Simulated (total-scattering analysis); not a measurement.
# Bhatia–Thornton structure factors of amorphous Pd₅₆Pt₄₄

Amorphous Pd₅₆Pt₄₄ at 300 K, in a periodic box of 600 atoms; classical molecular dynamics, EAM universal-3 functions (Foiles, Baskes and Daw, Phys. Rev. B 33, 7983 (1986)). The density is 15.93 g/cm³. All curves are averages over 8.0 ps. How it was made: 600 atoms placed at random at 14.3 g/cm³, melted at 2760 K for 8 ps, cooled at 50 K/ps. So fast a quench leaves no time for crystals.

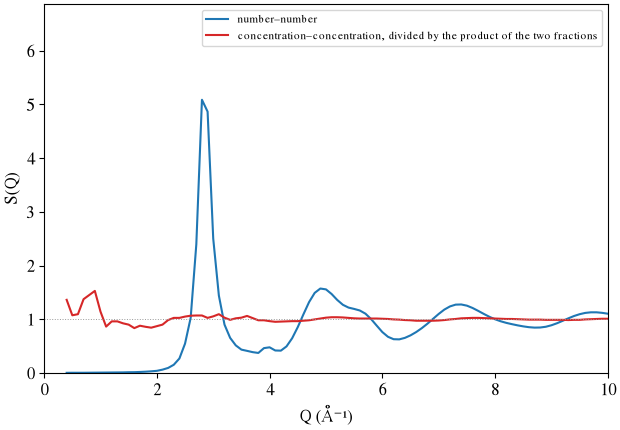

The number–number function only asks where atoms sit, not which kind they are. It is highest at 2.84 Å⁻¹. The concentration function asks how Pd and Pt are spread over those places. It would be 1 at every Q in a random mix; here it lies between 0.83 and 1.53. Counted within 3.6 Å, 42 % of the neighbours of Pd are Pt, which makes up 44 % of all atoms, and 53 % of those of Pt are Pd (56 % of all atoms): like neighbours are preferred.

Unless a measurement is named, the values are calculated.

Cost of the run (LAMMPS, dynamics of 49188 steps in all, Pd167Pt133, 600 atoms): 24 s of wall time on 1 thread of Intel Xeon 6975P-C (Granite Rapids), shared host.
